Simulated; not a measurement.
# How the atoms sit in CuIr₂S₄

Cuproiridsite (CuIr₂S₄), cubic, space group Fd3̄m (No. 227); a = 9.817 Å. This is the relaxed structure, by r²SCAN with rVV10 dispersion.

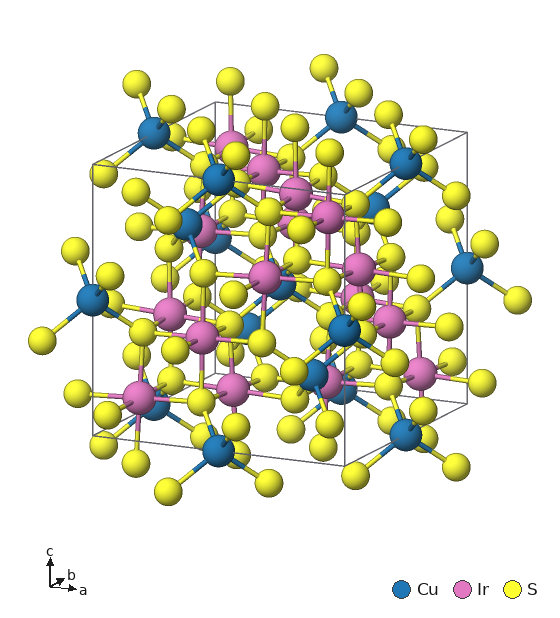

Thin lines mark the conventional cell. Atoms beyond the cell are drawn where they complete the neighbours of those inside.

**By how many S atoms is Cu surrounded, and in which shape?** Four S, at the corners of a regular tetrahedron, 2.29 Å away.

**How many S atoms surround each Ir, and how are they arranged?** Six S, at the corners of an octahedron, 2.37 Å away.

**And seen from S: to which atoms is it bound?** To one Cu and three Ir.

Cost of the run (cell relaxation, r2SCAN+rVV10, CuIr2S4, 14 atoms, k-mesh 6×6×6, cutoff 500 eV): 1.8 min of wall time on 8 threads of Arm Neoverse V2, shared host.
